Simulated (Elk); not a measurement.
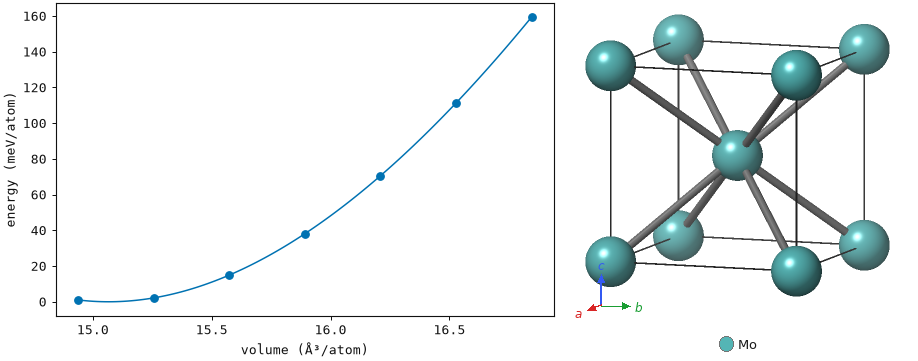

The picture above shows the energy against volume for Mo, space group Im-3m (No. 229). The conventional cell is drawn beside the plot.

Cell as given: a = 2.743 Å, b = 2.743 Å, c = 2.743 Å, α = 109.47°, β = 109.47°, γ = 109.47°; 1 atom.

Method: all-electron LAPW DFT, no spin polarisation; energies at scaled volumes of the given cell, shape and fractions fixed, counted from the fit's minimum, third-order Birch-Murnaghan fit (Elk 11.2.3 (patched build)). Level: LDA.

```json
{"setting": "k mesh", "value": "12×12×12"}
{"setting": "occupations", "value": "Fermi–Dirac"}
{"setting": "smearing width", "value": "0.05 eV"}
{"setting": "potentials", "value": "APW+lo converged"}
{"setting": "program settings", "value": "rgkmax 10"}
```

### What equilibrium volume and bulk modulus follow from the curve?

A third-order Birch–Murnaghan fit gives V0 = 15.07 Å³/atom, B0 = 297 GPa and B′ = 4.4.

The LDA equation of state behind this needed 1.7 min of wall time on 2 threads of Arm Neoverse V2. Launch command: `OMP_NUM_THREADS=2 elk`. The host was shared with other jobs, which can slow a run.
